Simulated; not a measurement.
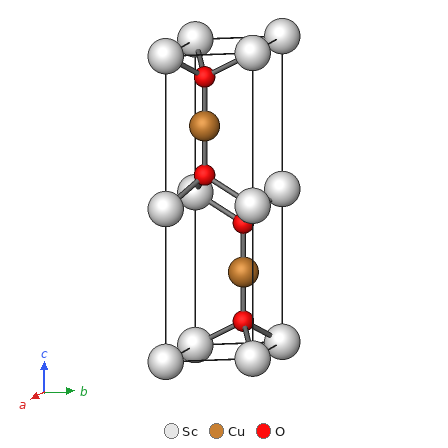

System: ScCuO₂, space group P6_3/mmc (No. 194). The picture shows the cell.

The given structure:
```xyz
8
Lattice="3.2163 0.0000 0.0000 -1.6082 2.7854 0.0000 0.0000 0.0000 11.3506" Properties=species:S:1:pos:R:3 pbc="T T T"
Sc    0.0000    0.0000    5.6753
Sc    0.0000    0.0000    0.0000
Cu    0.0000    1.8570    2.8376
Cu    1.6082    0.9285    8.5129
O     0.0000    1.8570    1.0163
O     1.6082    0.9285    6.6916
O     0.0000    1.8570    4.6589
O     1.6082    0.9285   10.3342
```

How it was computed, with an electronic-structure code: Born effective charges by linear response at the zone centre, in units of the proton charge, Cartesian axes of the given cell; DFT, r2SCAN, plane waves, PAW. Level: r2SCAN, no spin polarisation.

- periodic directions: 3
- potentials: PAW
- wave cutoff: 500 eV
- k mesh: 9×9×2

What does the calculation give for the mean Born effective charge of each atom? The cases: Sc 1; Sc 2; Cu 1; Cu 2; O 1; O 2; O 3; O 4.

Sc 1 and Sc 2 share the largest size, 3.97 e, and the charges add up to 0.00 e. Sc 1 and Sc 2 are equally anisotropic; for Sc 1: its diagonal components run from 3.28 to 4.31 e. The Born charge xx, in e, is 4.314 for Sc 1, 4.314 for Sc 2, 0.315 for Cu 1, 0.315 for Cu 2, −2.315 for O 1, −2.315 for O 2, −2.315 for O 3 and −2.315 for O 4. The Born charge zz, in e, is 3.276 for Sc 1, 3.276 for Sc 2, 1.309 for Cu 1, 1.309 for Cu 2, −2.293 for O 1, −2.293 for O 2, −2.293 for O 3 and −2.293 for O 4.

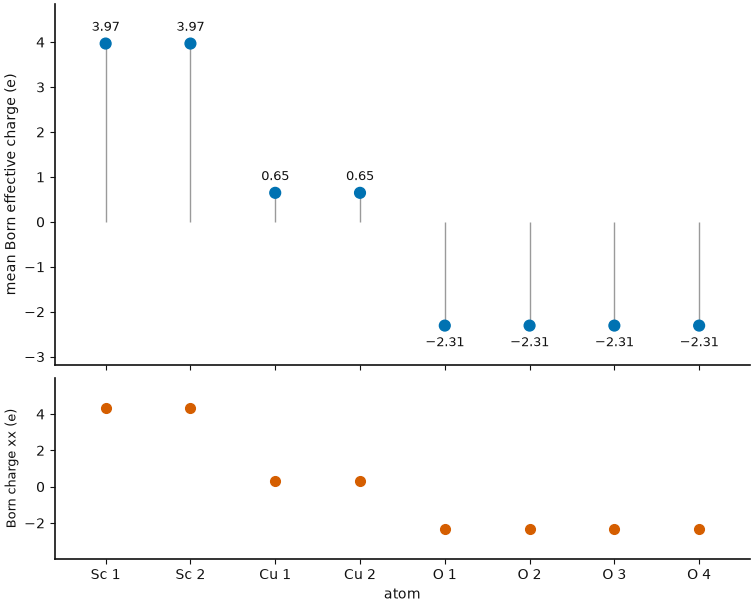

Timing: the run behind this (8 atoms in its input) took 2.8 min (wall time) on 2 threads of AMD EPYC 7R13 (Zen 3), with a peak memory of 2.3 GiB. Launch command: `dft run input.yaml --threads 2 --pin off --max-ram 18432MiB --backend cpu --events-out ev --progress --plain --runs-dir out`. The host was shared with other jobs. The program was a development build.
